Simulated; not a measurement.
# The crystal structure of MgSe

MgSe, cubic, space group Fm3̄m (No. 225), a = 5.450 Å. Cell and atoms were relaxed with PBEsol.

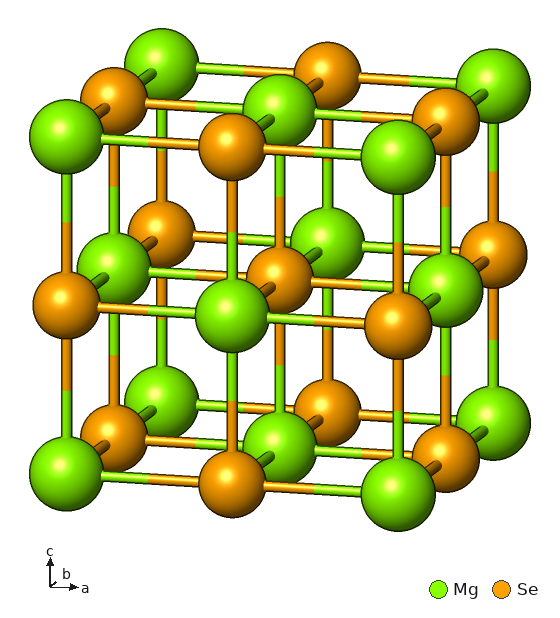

An atom on a face belongs half to this cell, one on an edge a quarter and one at a corner an eighth, since the neighbouring cells share it. That gives:

| element | place | drawn | share of each | atoms |
| --- | --- | --- | --- | --- |
| Mg | at a corner | 8 | 1/8 | 1 |
| Mg | on a face | 6 | 1/2 | 3 |
| Se | on an edge | 12 | 1/4 | 3 |
| Se | inside | 1 | 1 | 1 |

So the cell holds 4 Mg and 4 Se, which is four formula units of MgSe.

Its volume is 161.86 Å³ and the atoms in it weigh 413.10 u, so the density is 413.10 × 1.6605 / 161.86 = 4.24 g/cm³.

The run (cell relaxation, PBEsol, MgSe, 2 atoms, k-mesh 8×8×8, cutoff 420 eV) took 2.8 s on 4 threads of Arm Neoverse N1, shared host.
